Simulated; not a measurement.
C2H5Si (charge +1): geometry relaxation

The run: geometry relaxation of C2H5Si, charge +1. Method and program: RKS PBE-D4/def2-SVP.

Figures and captions count atoms from 1; the log counts them from 0 in places.

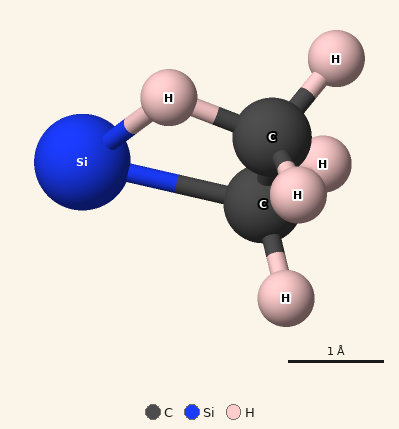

Figure 1. The structure as given in the input (ball-and-stick view, seen at a tilt).

Input file:
```yaml
crystal:
  periodic: [false, false, false]
  atoms:
    - {symbol: C, position_ang: [-0.155032, 0.491558, -0.056507]}
    - {symbol: C, position_ang: [0.446275, -0.386666, 0.136662]}
    - {symbol: Si, position_ang: [-1.109410, -1.495776, -0.275392]}
    - {symbol: H, position_ang: [-1.201079, 0.050168, -0.342681]}
    - {symbol: H, position_ang: [0.293377, 0.998171, -0.958683]}
    - {symbol: H, position_ang: [-0.241029, 1.045381, 0.921887]}
    - {symbol: H, position_ang: [1.244972, -0.375868, -0.638788]}
    - {symbol: H, position_ang: [0.721927, -0.326965, 1.213500]}
basis:
  gaussian: {orbitals: def2-SVP}
total_charge: 1
hamiltonian: {xc: pbe, dispersion: d4}
relax: {f_tol: 0.03, max_steps: 250}
```

Run on 2 threads of Arm Neoverse V1, 23 GiB of memory available, shared host.

Command:
```bash
dft run in.yaml --threads 2 --pin off --events-out ev --progress --plain --max-ram 4352MiB
```

Output:
```
Functional definition: PBE
  name "PBE"
  cite "Perdew, Burke & Ernzerhof, Phys. Rev. Lett. 77, 3865 (1996) doi:10.1103/PhysRevLett.77.3865"
  parent pbe
  parameter kappa = 0.804
  parameter beta = 0.06672455060314922
  exchange = pbe_x(kappa = kappa, mu = beta*pi^2/3)
  correlation = pbe_c(beta = beta)
802 factors; their error is unknown
mean field evaluation 1: about -9959.1304 eV, gradient 1.3e2 eV
mean field evaluation 2: about -9700.5787 eV, gradient 2.4e2 eV
mean field evaluation 4: about -9973.2509 eV, gradient 8.0e1 eV
mean field evaluation 8: about -10004.2860 eV, gradient 2.3e-1 eV
mean field evaluation 16: about -10004.2311 eV, gradient 1.2e-3 eV
mean field -10004.23107400 eV, -367.6487108580 hartree, gradient 7.5e-5 eV, S^2 0.000000; 0 other end points of the search recorded, 0 dependent functions left out
the calculation of the forces begins
reference -10004.23110541 eV, -367.6487120126 hartree; 15, 15 occupied and 56, 56 virtual orbitals, 802 factors
relax step   1: F+E_penalty+E_count = -10004.34443457 eV  Δ(F+E_penalty+E_count) = +0.000e0 eV  max|allowed force component| = 3.316e1 eV/Å  Δτ_max = 0.0000 Å  (28 SCF iters, accepted)
these checks for a lower state are left out or cut short: starts, cluster_reference, orbital_swaps, neighbouring_geometries, increment
802 factors; their error is unknown
mean field -10011.48417901 eV, -367.9152575508 hartree, gradient 8.1e-6 eV, S^2 0.000000; 0 other end points of the search recorded, 0 dependent functions left out
the calculation of the forces begins
reference -10011.48420953 eV, -367.9152586726 hartree; 15, 15 occupied and 56, 56 virtual orbitals, 802 factors
relax step   2: F+E_penalty+E_count = -10011.59740195 eV  Δ(F+E_penalty+E_count) = -7.253e0 eV  max|allowed force component| = 4.415e0 eV/Å  Δτ_max = 0.1950 Å  (34 SCF iters, accepted)
these checks for a lower state are left out or cut short: starts, cluster_reference, orbital_swaps, neighbouring_geometries, increment
802 factors; their error is unknown
mean field evaluation 32: about -10012.4379 eV, gradient 1.2e-3 eV
mean field -10012.43785774 eV, -367.9503045980 hartree, gradient 2.2e-5 eV, S^2 0.000000; 0 other end points of the search recorded, 0 dependent functions left out
the calculation of the forces begins
reference -10012.43788790 eV, -367.9503057063 hartree; 15, 15 occupied and 56, 56 virtual orbitals, 802 factors
relax step   3: F+E_penalty+E_count = -10012.55138245 eV  Δ(F+E_penalty+E_count) = -9.540e-1 eV  max|allowed force component| = 1.835e0 eV/Å  Δτ_max = 0.1595 Å  (28 SCF iters, accepted)
these checks for a lower state are left out or cut short: starts, cluster_reference, orbital_swaps, neighbouring_geometries, increment
802 factors; their error is unknown
mean field -10012.61127844 eV, -367.9566776909 hartree, gradient 1.6e-5 eV, S^2 0.000000; 0 other end points of the search recorded, 0 dependent functions left out
the calculation of the forces begins
reference -10012.61130833 eV, -367.9566787894 hartree; 15, 15 occupied and 56, 56 virtual orbitals, 802 factors
relax step   4: F+E_penalty+E_count = -10012.72487914 eV  Δ(F+E_penalty+E_count) = -1.735e-1 eV  max|allowed force component| = 1.052e0 eV/Å  Δτ_max = 0.1304 Å  (32 SCF iters, accepted)
these checks for a lower state are left out or cut short: starts, cluster_reference, orbital_swaps, neighbouring_geometries, increment
802 factors; their error is unknown
mean field -10012.65617492 eV, -367.9583276063 hartree, gradient 1.6e-5 eV, S^2 0.000000; 0 other end points of the search recorded, 0 dependent functions left out
the calculation of the forces begins
reference -10012.65620484 eV, -367.9583287057 hartree; 15, 15 occupied and 56, 56 virtual orbitals, 802 factors
relax step   5: F+E_penalty+E_count = -10012.76953733 eV  Δ(F+E_penalty+E_count) = -4.466e-2 eV  max|allowed force component| = 3.769e-1 eV/Å  Δτ_max = 0.0438 Å  (27 SCF iters, accepted)
these checks for a lower state are left out or cut short: starts, cluster_reference, orbital_swaps, neighbouring_geometries, increment
802 factors; their error is unknown
mean field -10012.66115454 eV, -367.9585106037 hartree, gradient 1.6e-5 eV, S^2 0.000000; 0 other end points of the search recorded, 0 dependent functions left out
the calculation of the forces begins
reference -10012.66118447 eV, -367.9585117037 hartree; 15, 15 occupied and 56, 56 virtual orbitals, 802 factors
relax step   6: F+E_penalty+E_count = -10012.77455357 eV  Δ(F+E_penalty+E_count) = -5.016e-3 eV  max|allowed force component| = 1.970e-1 eV/Å  Δτ_max = 0.0152 Å  (29 SCF iters, accepted)
these checks for a lower state are left out or cut short: starts, cluster_reference, orbital_swaps, neighbouring_geometries, increment
802 factors; their error is unknown
mean field -10012.66266660 eV, -367.9585661710 hartree, gradient 1.6e-5 eV, S^2 0.000000; 0 other end points of the search recorded, 0 dependent functions left out
the calculation of the forces begins
reference -10012.66269653 eV, -367.9585672709 hartree; 15, 15 occupied and 56, 56 virtual orbitals, 802 factors
relax step   7: F+E_penalty+E_count = -10012.77614828 eV  Δ(F+E_penalty+E_count) = -1.595e-3 eV  max|allowed force component| = 5.677e-2 eV/Å  Δτ_max = 0.0128 Å  (28 SCF iters, accepted)
these checks for a lower state are left out or cut short: starts, cluster_reference, orbital_swaps, neighbouring_geometries, increment
802 factors; their error is unknown
mean field evaluation 64: about -10012.7159 eV, gradient 3.4e-1 eV
mean field -10012.66297727 eV, -367.9585775881 hartree, gradient 1.6e-5 eV, S^2 0.000000; 0 other end points of the search recorded, 0 dependent functions left out
the calculation of the forces begins
reference -10012.66300722 eV, -367.9585786887 hartree; 15, 15 occupied and 56, 56 virtual orbitals, 802 factors
relax step   8: F+E_penalty+E_count = -10012.77645030 eV  Δ(F+E_penalty+E_count) = -3.020e-4 eV  max|allowed force component| = 6.931e-3 eV/Å  Δτ_max = 0.0053 Å  (29 SCF iters, accepted)
```

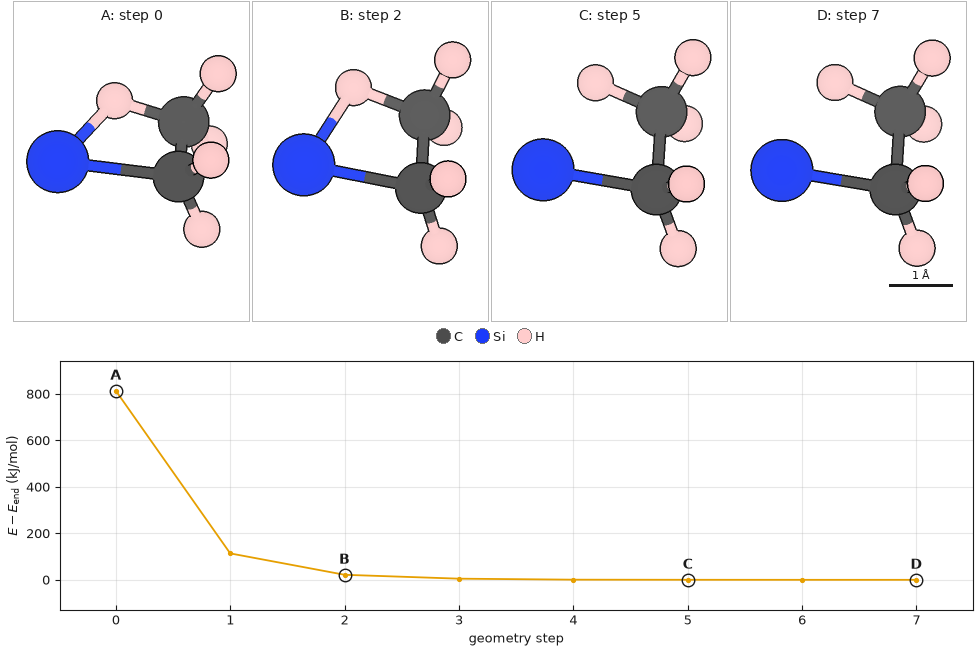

Figure 2. Frames of the relaxation (ball-and-stick view, seen at a tilt) above the curves, on which the letters mark them (the first geometry is step 0 here and step 1 in the log).

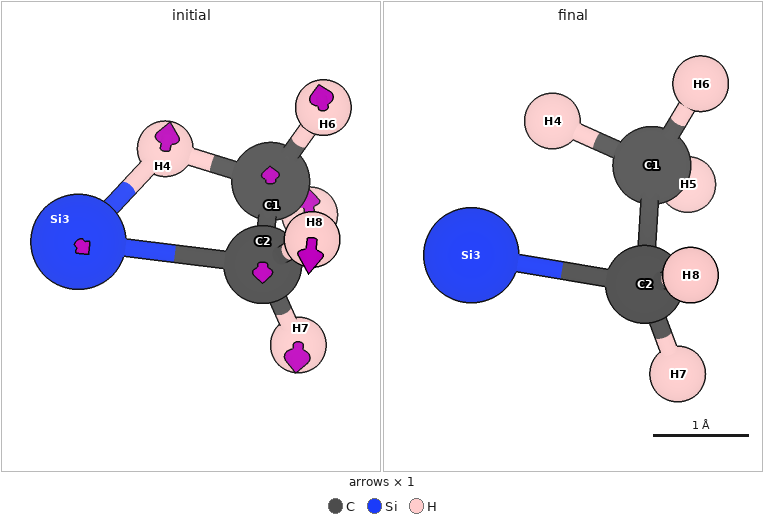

Figure 3. Before (left) and after (right) the relaxation, at one scale (ball-and-stick view, seen at a tilt). The pink arrows give the displacements, at true length. Over 7 geometry steps the energy falls by 813.6 kJ/mol. The largest force component goes from 33 to 0.0069 eV/Å. The largest moves after the best rigid fit, 0.42 Å, are those of H7 and H8. By element the largest moves are H 0.42 Å, C 0.26 Å, Si 0.20 Å. Among the contacts that change: C1–C2 1.082 → 1.541 Å, Si3–H4 1.550 → 1.973 Å, C2–Si3 1.954 → 1.850 Å, C1–H5 1.128 → 1.108 Å. Among the angles that change: H7–C2–H8 119.7° → 108.5°, C1–C2–H7 105.5° → 115.3°, C2–C1–H4 103.5° → 113.4°. (Atoms are counted from 1 in the order of the input.)

```
802 factors; their error is unknown
mean field -10012.66297727 eV, -367.9585775881 hartree, gradient 1.9e-5 eV, S^2 0.000000; 1 other end points of the search recorded, 0 dependent functions left out
the calculation of the forces begins
reference -10012.66300722 eV, -367.9585786887 hartree; 15, 15 occupied and 56, 56 virtual orbitals, 802 factors
Total energy: -10012.77648025 eV, -367.9627487456 hartree
Atom 0 at    -0.290423     0.641244    -0.098747 Å, force     0.001124     0.005335     0.000167 eV/Å
Atom 1 at     0.604139    -0.580343     0.186150 Å, force     0.003213     0.003437     0.000608 eV/Å
Atom 2 at    -0.915882    -1.552793    -0.219502 Å, force     0.000454     0.003522     0.000082 eV/Å
Atom 3 at    -1.384964     0.354989    -0.401805 Å, force    -0.006931    -0.000551    -0.001885 eV/Å
Atom 4 at     0.024819     1.233792    -0.980095 Å, force    -0.000522    -0.004467     0.004504 eV/Å
Atom 5 at    -0.476422     1.278991     0.787786 Å, force     0.001861    -0.004582    -0.003877 eV/Å
Atom 6 at     1.464960    -0.710343    -0.504332 Å, force    -0.000386    -0.001227     0.003258 eV/Å
Atom 7 at     0.973774    -0.665534     1.230544 Å, force     0.001187    -0.001467    -0.002856 eV/Å
Dipole moment:    -0.075499    -0.107497    -0.018643 e Å
```

Trajectory as extended XYZ (Å, eV, eV/Å), 8 frames, from step=1 to step=8:
```
8
Properties=species:S:1:pos:R:3:forces:R:3 step=1 energy=-10004.34444
C    -0.1550    0.4916   -0.0565  -19.9772  33.1614  -6.5141
C     0.4463   -0.3867    0.1367   25.0515 -32.5096   7.9398
Si   -1.1094   -1.4958   -0.2754    0.6512  -1.2839   0.2189
H    -1.2011    0.0502   -0.3427   -4.1958   2.4742  -1.2596
H     0.2934    0.9982   -0.9587   -2.3359   1.5414   0.1981
H    -0.2410    1.0454    0.9219   -1.8647   1.5010  -1.4647
H     1.2450   -0.3759   -0.6388    1.1743  -2.4287   1.0066
H     0.7219   -0.3270    1.2135    1.4966  -2.4558  -0.1251
8
Properties=species:S:1:pos:R:3:forces:R:3 step=2 energy=-10011.59740
C    -0.2054    0.5914   -0.0733   -2.5991   3.7723  -0.8337
C     0.5696   -0.4992    0.1745    2.7434  -4.4148   0.8891
Si   -1.0615   -1.4872   -0.2620    1.1087  -0.3565   0.3245
H    -1.3046    0.1366   -0.3744   -1.2535   1.7551  -0.4022
H     0.1666    1.1122   -0.9757   -0.9559   0.6747  -0.0077
H    -0.3564    1.1583    0.8645   -0.8085   0.6635  -0.5254
H     1.3536   -0.5303   -0.5902    0.8658  -1.0453   0.3359
H     0.8380   -0.4819    1.2365    0.8991  -1.0490   0.2196
8
Properties=species:S:1:pos:R:3:forces:R:3 step=3 energy=-10012.55138
C    -0.2158    0.6155   -0.0768   -1.4438   1.5034  -0.4493
C     0.6229   -0.5209    0.1901    0.6765  -1.8349   0.2380
Si   -0.9909   -1.4658   -0.2427    0.5542  -0.0803   0.1595
H    -1.3615    0.2455   -0.3932   -0.0589   0.5229  -0.0297
H     0.0501    1.1782   -0.9937   -0.2404   0.2634   0.1064
H    -0.4637    1.2237    0.8156   -0.1454   0.2562  -0.2280
H     1.4331   -0.6617   -0.5480    0.2956  -0.3118   0.2212
H     0.9258   -0.6145    1.2486    0.3623  -0.3189  -0.0181
8
Properties=species:S:1:pos:R:3:forces:R:3 step=4 energy=-10012.72488
C    -0.2724    0.6260   -0.0932   -1.0515   0.4851  -0.3109
C     0.5870   -0.6101    0.1821    0.7495   0.5919   0.1968
Si   -0.9076   -1.5628   -0.2168   -0.5291  -0.2443  -0.1436
H    -1.4131    0.3576   -0.4101    0.7826   0.0905   0.2200
H     0.0470    1.2303   -0.9780   -0.0983  -0.2217   0.2302
H    -0.4568    1.2755    0.7979    0.0338  -0.2329  -0.2365
H     1.4535   -0.6808   -0.5086    0.0523  -0.2340   0.0379
H     0.9625   -0.6357    1.2268    0.0608  -0.2348   0.0061
8
Properties=species:S:1:pos:R:3:forces:R:3 step=5 energy=-10012.76954
C    -0.2748    0.6389   -0.0942   -0.3769   0.1420  -0.1107
C     0.6097   -0.5792    0.1878    0.1651   0.0046   0.0462
Si   -0.9286   -1.5276   -0.2237   -0.0037  -0.0618   0.0006
H    -1.3910    0.3375   -0.4032    0.2923   0.0636   0.0815
H     0.0133    1.2382   -0.9840    0.0252  -0.0773   0.0683
H    -0.4885    1.2832    0.7849    0.0562  -0.0798  -0.0411
H     1.4748   -0.7179   -0.4994   -0.0879   0.0052   0.0091
H     0.9849   -0.6730    1.2318   -0.0704   0.0034  -0.0539
8
Properties=species:S:1:pos:R:3:forces:R:3 step=6 energy=-10012.77455
C    -0.2821    0.6418   -0.0964   -0.1970   0.0188  -0.0562
C     0.6069   -0.5796    0.1869    0.0791   0.0178   0.0215
Si   -0.9216   -1.5410   -0.2214   -0.0041  -0.0169  -0.0007
H    -1.3866    0.3463   -0.4021    0.1396   0.0297   0.0389
H     0.0165    1.2382   -0.9820    0.0315  -0.0370   0.0197
H    -0.4846    1.2833    0.7849    0.0367  -0.0374   0.0013
H     1.4706   -0.7168   -0.5002   -0.0442   0.0127  -0.0076
H     0.9808   -0.6720    1.2303   -0.0416   0.0123  -0.0170
8
Properties=species:S:1:pos:R:3:forces:R:3 step=7 energy=-10012.77615
C    -0.2941    0.6389   -0.0997    0.0568   0.0557   0.0148
C     0.6049   -0.5800    0.1864   -0.0239  -0.0165  -0.0066
Si   -0.9149   -1.5511   -0.2193   -0.0090  -0.0274  -0.0018
H    -1.3895    0.3574   -0.4032    0.0208  -0.0113   0.0062
H     0.0271    1.2319   -0.9786   -0.0205  -0.0037  -0.0041
H    -0.4738    1.2770    0.7878   -0.0196  -0.0037  -0.0072
H     1.4657   -0.7095   -0.5040   -0.0013   0.0034  -0.0040
H     0.9746   -0.6646    1.2306   -0.0033   0.0034   0.0026
8
Properties=species:S:1:pos:R:3:forces:R:3 step=8 energy=-10012.77645
C    -0.2904    0.6412   -0.0987    0.0011   0.0053   0.0002
C     0.6041   -0.5803    0.1862    0.0032   0.0034   0.0006
Si   -0.9159   -1.5528   -0.2195    0.0005   0.0035   0.0001
H    -1.3850    0.3550   -0.4018   -0.0069  -0.0006  -0.0019
H     0.0248    1.2338   -0.9801   -0.0005  -0.0045   0.0045
H    -0.4764    1.2790    0.7878    0.0019  -0.0046  -0.0039
H     1.4650   -0.7103   -0.5043   -0.0004  -0.0012   0.0033
H     0.9738   -0.6655    1.2305    0.0012  -0.0015  -0.0029
```

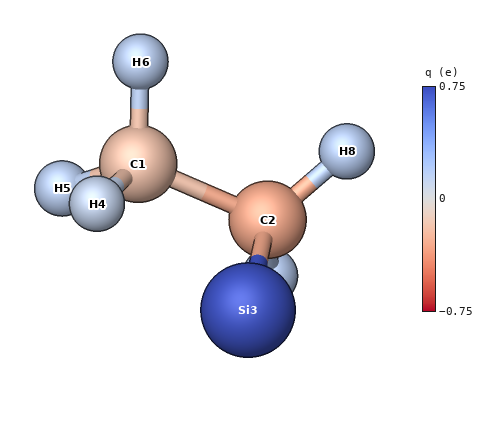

Figure 4. Mulliken charges, as the colour of each atom (ball-and-stick view, seen at a tilt; atoms are numbered from 1 in the order of the input). By element: C −0.30 to −0.18, Si +0.71 and H +0.11 to +0.17 e.

Summary:

| quantity | value |
| --- | --- |
| outcome | converged |
| total energy | −10012.7765 eV |
| mean-field energy | −10012.6630 eV |
| dispersion energy | −0.1135 eV |
| SCF solution under orbital rotations | stable |
| largest force (length of the vector) at the end | 0.007 eV/Å |
| wall time | 8.5 s (CPU time 15 s) |
| peak memory | 0.12 GiB |
